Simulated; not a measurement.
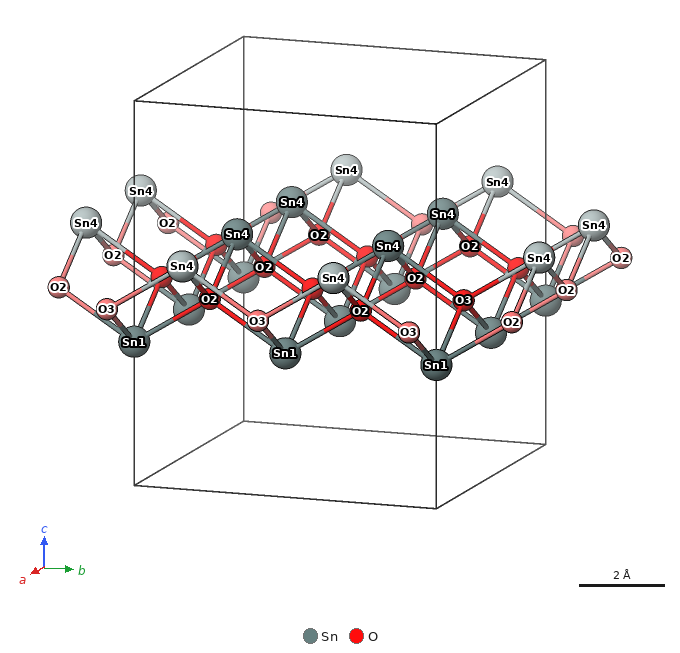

The structure as given in the input (ball-and-stick view of the 2 × 2 repeat of the cell, with the vacuum cut short, seen slightly off an axis; neighbours outside the cell are drawn fainter; atoms are numbered from 1 in the order of the input). Near neighbours in the crystal (not all of them lie inside the picture): Sn has 4 O at 2.25 Å; O has 4 Sn at 2.25 Å.

# SnO: single-point calculation

The run: single-point calculation of SnO (slab, 4 atoms in the cell). Method and program: DFT, r2SCAN, plane waves, PAW, no spin polarisation.

The structure derives from an entry of the Crystallography Open Database. Figures and captions count atoms from 1; the log counts them from 0 in places.

The program's output
```
Warning: the atoms were moved onto the symmetric positions of the space group found under crystal.symmetry.tolerance 1.0e-5 (fractional; no operation is sought that the atoms, as they stand in a round, miss by more than twice it, and no atom is moved by as much as it), and the run uses the moved positions. Before a round's move an operation carried an atom to 1.31e-5 Å from where it should land, the largest such distance. Atom 3 (counting from 0) moved farthest, by 2.16e-5 Å; the longest move in fractions of the cell, of whichever atom, is 0.18 of the tolerance, in 1 round. To run the atoms as typed, lower crystal.symmetry.tolerance until the operations that they miss are no longer found, or set crystal.symmetry.detect: false (a key that needs symmetry detection or time reversal refuses this as the deck is read). The positions used, in the order of the run's atom list: position: [0.99985063985, 0.99985063985, 0.46141588994999994]; position: [0.99985063985, 0.49985063985, 0.5]; position: [0.49985063985, 0.99985063985, 0.5]; position: [0.49985063985, 0.49985063985, 0.53858411005]; The lattice was moved too: crystal.lattice misses the space group found at crystal.symmetry.tolerance 1.0e-5 in a digit that the deck types, which is why this is a warning: making the lattice exact moves one of its numbers by a whole unit of that number's last typed decimal, or more. The operation that it misses by the most changes a squared length by the fraction 8.57e-8. The run uses the lattice that is a stretch of the typed one, with no rotation, onto the one that keeps every operation to a double's rounding (on a very oblique basis the stretch itself rounds by more); the deck's lattice vector that moved farthest moved by 8.19e-8 Å. To run the lattice as typed, set crystal.symmetry.detect: false, as for the atoms. crystal.lattice made exact, in Å and degrees: [[3.8206509038000007, 5.309750000000002e-6, 0.0], [-5.309750000000001e-6, 3.8206509038000007, 0.0], [0.0, 0.0, 30.6344298968]]. Pasted over the deck's crystal.lattice, beside positions in fractional coordinates, it runs the same cell (given as lengths and angles, that cell in the form's own orientation, a rigid turn of the misfit's size from the one run here, for which a checkpoint.post_process_only pass over this run's state can be refused: where this run relaxes nothing, give such a pass this deck's own crystal.lattice, as typed; behind a relaxation, as crystal.lattice, the state's own cell, identity.cell in its checkpoint.json), and a matrix so pasted ends this notice, except on a very skew basis of the lattice, where the rounding of the pasted numbers themselves can read as a misfit: the cell is then moved again, and that move is told again. The lattice as run is in this notice's lattice.as_run_ang field (Run.prep()["deck_notices"] in Python, the deck_notice line of an events file, deck_notices of dft run --dry-run=json, or deck_notices in record.json in the deck's checkpoint.write directory).
Engine: dft, x86_64-unknown-linux-gnu
Pseudopotentials: kind: paw
Pseudopotential: Sn, paw, valence charge 14, recommended cutoff 500 eV (meta_gga), Sn.paw
Pseudopotential: O, paw, valence charge 6, recommended cutoff 500 eV (meta_gga), O.paw
Functional definition: r2SCAN
  parameter k0 = 0.174
  parameter k1 = 0.065
  parameter a1 = 4.9479
  exchange = r2scan_x(k0 = k0, k1 = k1, a1 = a1)
  correlation = r2scan_c
Crystal: 4 atoms, lattice volume = 447.182 Å³
Basis set: ecut = 500 eV, 11247 PW (Γ), exchange–correlation on 160×160×1280 points (125 copies of the dense FFT grid, shifted against one another)
Bands: 24, of which v1, the nominal top of the filled ones, is band 20 counted from 1 (19 counted from 0)
Symmetry: 16 space group operations
Space group: P4/nmm (ITA 129), of the structure as read, at distance tolerance 7.6e-5 Å
k-points: 10 of 36
Non-local potential: Sn, projectors of the file, l = 0: 2, l = 1: 2, l = 2: 2, l = 3: 2
Non-local potential: O, projectors of the file, l = 0: 2, l = 1: 2, l = 2: 1
PAW form: soft (Blöchl's): semilocal exchange-correlation on the pseudo side does not see the compensation charge
PAW frozen core: Sn, regenerated for the run's functional (the file was generated under x = pbe(κ = 0.804, μ = 0.2195149727645171), c = pbe(β = 0.06672455060314922))
PAW frozen core: O, regenerated for the run's functional (the file was generated under x = pbe(κ = 0.804, μ = 0.2195149727645171), c = pbe(β = 0.06672455060314922))
PAW one-centre angular grid: Sn, 590 points (default); XC on 249 of its mesh's 2787 points in the sphere
PAW one-centre angular grid: O, 302 points (default); XC on 160 Gauss nodes
Initial density: superposition of atomic densities (neutral atoms: chi_scale 0, normalization atom), corrected by the library's trained network
Initial wavefunctions: pseudopotential atomic-orbital guess
Functional: x = r2scan, c = r2scan; τ floored in thin density (d = 2e-4 eV/Å³)
SCF iter   1: F=—  HF=-13214.402814 eV  |F-HF|=—  |Δ(HF+E_count)|=         —  Δρ=2.97e-3  dr2=4.73e-2  dr2_τ=9.54e-2  ethr=1.77e-3  ⟨swp⟩=9.8  Hψ=1143  notcnv=0
preconditioner: auto → Resta (q_TF=auto, 1.825 Å⁻¹)  ε∞=1.4  [insulator: Δε(μ)=3.452 eV  Ē_g=18.452 eV  σ=0.100 eV  W_gap=1.00  n_scr=44 (ndim 8)  ℏωp=11.1 eV  f_vac=0.788  D(μ)=0.00/eV (n_scr^D=0)  ε∞_Penn≈1.4  vacuum switching on, ρ_ref=2.5e-2 e/Å³]
SCF iter   2: F=—  HF=-13214.468131 eV  |F-HF|=—  |Δ(HF+E_count)|=   6.53e-2  Δρ=1.65e-3  dr2=8.73e-3  dr2_τ=5.37e-4  ethr=1.18e-4  ⟨swp⟩=5.1  Hψ=767  notcnv=0  defer=19
SCF iter   3: F=—  HF=-13214.470672 eV  |F-HF|=—  |Δ(HF+E_count)|=   2.54e-3  Δρ=1.16e-3  dr2=4.60e-3  dr2_τ=5.69e-4  ethr=2.18e-5  ⟨swp⟩=4.4  Hψ=631  notcnv=0  defer=4
iter 4 solved again at ethr=7.03e-7 eV; its pass at ethr=1.15e-5 eV (dr2=2.81e-4 eV) is discarded
SCF iter   4: F=—  HF=-13214.470204 eV  |F-HF|=—  |Δ(HF+E_count)|=   4.68e-4  Δρ=2.55e-4  dr2=3.07e-4  dr2_τ=5.15e-5  ethr=7.03e-7  ⟨swp⟩=3.9  Hψ=1063  notcnv=0  defer=1
SCF iter   5: F=—  HF=-13214.470298 eV  |F-HF|=—  |Δ(HF+E_count)|=   9.45e-5  Δρ=5.32e-5  dr2=8.20e-6  dr2_τ=5.19e-7  ethr=7.03e-7  ⟨swp⟩=3.5  Hψ=530  notcnv=0  defer=1
SCF iter   6: F=—  HF=-13214.470317 eV  |F-HF|=—  |Δ(HF+E_count)|=   1.86e-5  Δρ=1.71e-5  dr2=9.96e-7  dr2_τ=2.79e-7  ethr=2.05e-8  ⟨swp⟩=4.9  Hψ=784  notcnv=0  defer=1
iter 7 met the thresholds in force, and the SCF goes on for the forces or the stress (scf.convergence.dr2_threshold)
SCF iter   7: F=-13214.470317 eV  HF=-13214.470317 eV  |F-HF|=4.27e-8  |Δ(HF+E_count)|=   1.28e-7  Δρ=3.50e-6  dr2=5.03e-8  dr2_τ=1.30e-9  ethr=2.49e-9  ⟨swp⟩=3.4  Hψ=588  notcnv=0  defer=1
SCF iter   8: F=—  HF=-13214.470317 eV  |F-HF|=—  |Δ(HF+E_count)|=   8.81e-8  Δρ=1.02e-6  dr2=5.16e-9  dr2_τ=9.04e-10  ethr=1.26e-10  ⟨swp⟩=4.9  Hψ=755  notcnv=0  defer=1
SCF iter   9: F=—  HF=-13214.470317 eV  |F-HF|=—  |Δ(HF+E_count)|=  6.73e-10  Δρ=1.67e-7  dr2=1.10e-10  dr2_τ=7.96e-12  ethr=1.29e-11  ⟨swp⟩=3.6  Hψ=625  notcnv=0  defer=1
SCF iter  10: F=-13214.470317 eV  HF=-13214.470317 eV  |F-HF|=3.09e-11  |Δ(HF+E_count)|=  1.89e-10  Δρ=7.56e-8  dr2=2.05e-11  dr2_τ=5.07e-12  ethr=1.00e-12  ⟨swp⟩=5.8  Hψ=629  notcnv=0
the search or the solves at the SCF's close seem to have found levels that the self-consistency loop had missed (the run counts 2). By its estimate they hold under 1e-12 electrons; where the run keeps them, the occupations were computed again with them
SCF 1 converged in 10 iterations: F = -13214.470317 eV  dr2 = 2.05e-11
  Residual-converged pass: ⟨swp⟩=5.2  Hψ=885  notcnv=0  max |occ|·‖R‖ = 1.3e-7 eV (tolerance 1.3e-7 eV)  dr2=2.72e-11  dr2_τ=6.76e-12  dr2_onsite=6.34e-12  max |Δocc| = 1.2e-135
  greatest PAW one-centre occupation: 0.993 electrons in one spin orbital (limit 2), on the Sn atom at site 3 (counted from 0), in its partial waves of l = 2
```

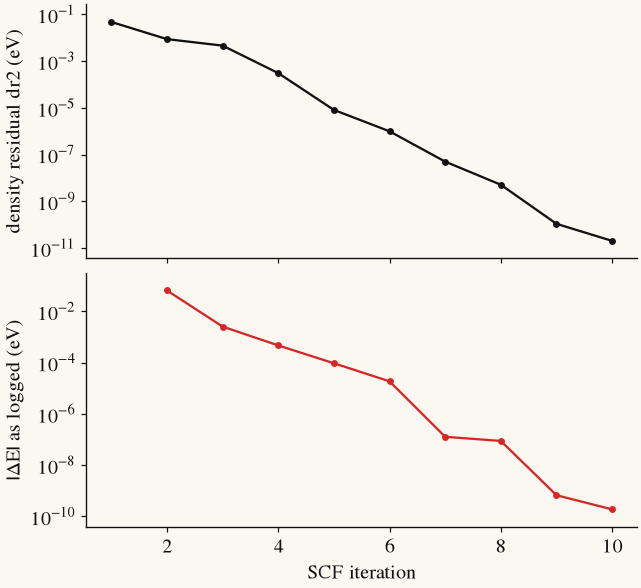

Convergence of the self-consistent field: density residual dr2 and size of the energy change against the SCF iteration. The residual falls at every step.

```
SCF converged after 10 iterations
Free energy (F): -13214.470317 eV
Harris-Foulkes:  -13214.470317 eV  (|F-HF|=3.09e-11)
Internal energy: -13214.470317 eV  (E = F + TS)
E sigma→0 (E₀):  -13214.470317 eV
Fermi energy:    -3.987181 eV
--- Per-component energies (eV) ---
  E_band       = -773.010217
  E_kinetic    = 723.374713
  E_local      = -66105.047140  (includes V_loc(G=0)·N_el)
  E_nonlocal   = 29.539473
  E_hartree    = 32885.505514
  E_xc         = -895.664314
  E_vxc        = -419.200197  (∫ρ·V_xc dr)
  E_paw        = -8637.420029  (= ΣΔE_a)
  E_vpaw       = -799.576537  (= ΣTr[D̂ρ^β])
  E_aug_tail   = 0.002034  (compensation charges beyond the density's cutoff)
  E_vtau       = 26.886273  (kinetic-family band-sum trace: ∫τ·v_τ [+ j·A + Jᵃ·Aᵃ] dr)
  E_ewald      = 28783.832674
  E_core_change = 1.406758  (= ΣΔE_core)
  E_smearing   = -0.000000  (= −TS)
  E_closure    = -0.000000  (closes the sum)
  Σ components = -13214.470317   (vs F -13214.470317, Δ=0.00e0)
--- Forces (eV/Å), atoms counted from 1 ---
  atom   1  Sn     0.00000000    -0.00000000     0.49415066
  atom   2  O      0.00000000    -0.00000000     0.00000000
  atom   3  O      0.00000000    -0.00000000    -0.00000000
  atom   4  Sn     0.00000000    -0.00000000    -0.49415066
  max |Σ_I F_I| component: 5.55e-17 eV/Å
--- 2D stress c σ (N/m, compression-positive) ---
       -1.686906       0.000000       0.000000
        0.000000      -1.686906       0.000000
        0.000000       0.000000       0.000000
  P = ½ c Tr σ = -1.6869 N/m
--- Band table (eV; the first three rows and the last of 10) ---
  k-point 0: bands = ["-27.0226", "-26.5803", "-26.5276", "-26.5276", "-26.5272", "-26.4960", "-26.4779", "-26.4607", "-26.4472", "-26.4472", "-25.4315", "-22.9113", "-12.7207", "-10.5347", "-10.5347", "-9.4159", "-7.9152", "-7.5065", "-7.5065", "-5.7664", "-2.0560", "-1.9868 (-1.9868°)", "0.1385", "0.2044"]
  k-point 1: bands = ["-27.0096", "-26.6042", "-26.5454", "-26.5333", "-26.5323", "-26.5274", "-26.4900", "-26.4694", "-26.4483", "-26.4348", "-25.1880", "-23.0383", "-12.6432", "-10.5127", "-10.3597", "-9.8033", "-8.1799", "-7.7473", "-7.4197", "-5.7350", "-1.4639 (-1.4639°)", "-1.4357 (-1.4357°)", "-0.6795", "0.4364"]
  k-point 2: bands = ["-26.9726", "-26.7743", "-26.5430", "-26.5423", "-26.5299", "-26.5243", "-26.4774", "-26.4535", "-26.4486", "-26.4300", "-24.6406", "-23.4171", "-12.3769", "-10.8118", "-10.2245", "-9.8661", "-8.7271", "-8.3692", "-7.0045", "-5.7837", "-1.8353", "-1.4818", "-0.1588", "0.2137"]
  k-point 9: bands = ["-26.9491", "-26.9491", "-26.5476", "-26.5476", "-26.5082", "-26.5082", "-26.4401", "-26.4401", "-26.4211", "-26.4211", "-23.7625", "-23.7625", "-13.2753", "-13.2753", "-9.6997", "-9.6997", "-6.8522", "-6.8522", "-6.3684", "-6.3684", "-2.1948", "-2.1948", "-0.0264", "-0.0264"]
  ° read free of the cell's end (the report's vacuum.weakly_bound_levels)
```

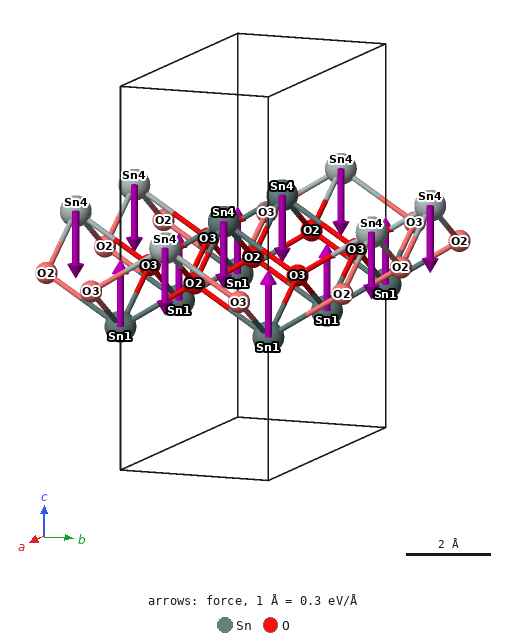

Forces on the atoms as pink arrows (ball-and-stick view of the 2 × 1 repeat of the cell, with the vacuum cut short, seen slightly off an axis; neighbours outside the cell are drawn fainter; atoms are numbered from 1 in the order of the input). The largest act on Sn1, Sn4 (0.49 eV/Å). The geometry is not a stationary point of this energy.

The run was set up as follows.

Input
```yaml
crystal:
  lattice:
    - [3.8206509038, 5.3916e-06, 0.0]
    - [-5.2279e-06, 3.8206509038, 0.0]
    - [0.0, 0.0, 30.6344298968]
  atoms:
    - { symbol: Sn, position: [0.9998505288, 0.9998505288, 0.4614165615] }
    - { symbol: O, position: [0.9998515282, 0.499851077, 0.5000006575] }
    - { symbol: O, position: [0.499851077, 0.9998515282, 0.5000006575] }
    - { symbol: Sn, position: [0.4998494254, 0.4998494254, 0.5385847816] }
  periodic: [true, true, false]
basis:
  precision: f64
kpoints:
  mp_grid: { grid: [6, 6, 1] }
hamiltonian:
  xc: r2scan
scf:
  occupations: { method: gaussian, width: 0.1 }
  eigensolver: { kind: davidson }
output:
  forces: true
  eigenvalues: true
  stress: true
accuracy: high
```

Run as:
```bash
dft run input.yaml --threads 2 --pin off --max-ram 5120MiB --backend cpu --events-out ev --progress --plain --runs-dir out
```

Summary

| quantity | value |
| --- | --- |
| outcome | converged |
| electrons treated | 40 |
| free energy | −13214.4703 eV |
| Fermi energy | −3.987 eV |
| gap on the k-point mesh | 3.46 eV |
| largest force (length of the vector) | 0.494 eV/Å |
| hardware | 2 threads of Intel Xeon (Granite Rapids), 32 GiB of memory available, shared host |
| wall time | 17 s (CPU time 33 s) |
| peak memory | 2.7 GiB |

Remarks

Settings chosen away from the usual ones: accuracy set to high; scf.occupations.width set to 0.1 (from 0.02); scf.eigensolver.kind set to davidson; basis.precision set to f64; basis.ecutwfc removed. Warnings of the run: the structure was made exactly symmetric.
